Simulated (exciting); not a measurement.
```xyz
2
Lattice="3.3026 0.0000 0.0000 0.0000 3.3026 0.0000 0.0000 0.0000 3.3026" Properties=species:S:1:pos:R:3 pbc="T T T"
Ta    0.0000    0.0000    0.0000
Ta    1.6513    1.6513    1.6513
```

Space group Im-3m.

Theory: exciting Kohn-Sham DFT of a periodic cell, PBEsol, all-electron LAPW+lo, shipped species files in exciting.

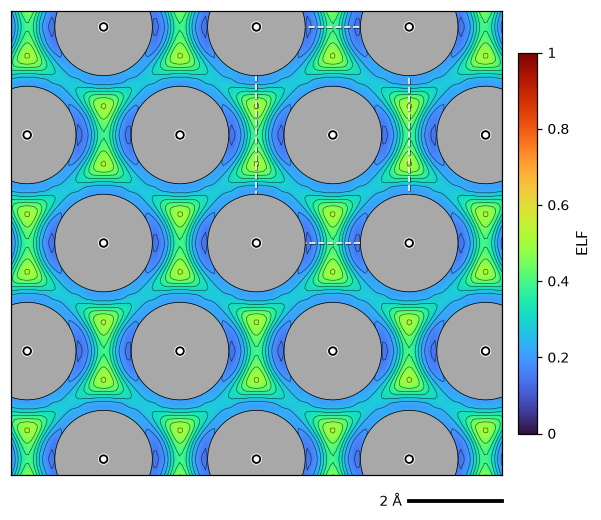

Ta. ELF on the (110) plane of the conventional cell. Circles mark the nuclei in the plane (Ta). Grey discs cover the atomic cores.

The calculation treats all electrons.

**What does the map show?**

- The plane passes through Ta nuclei.
- Ta–Ta (2.86 Å): the ELF is about 0.30 at the midpoint; no localised pair shows between them.

Cost: the PBEsol band structure behind this took 49 s (wall time) on one thread of Arm Neoverse V1. Launch command: `OMP_NUM_THREADS=1 exciting_smp`. The host was shared, so the time is rough.
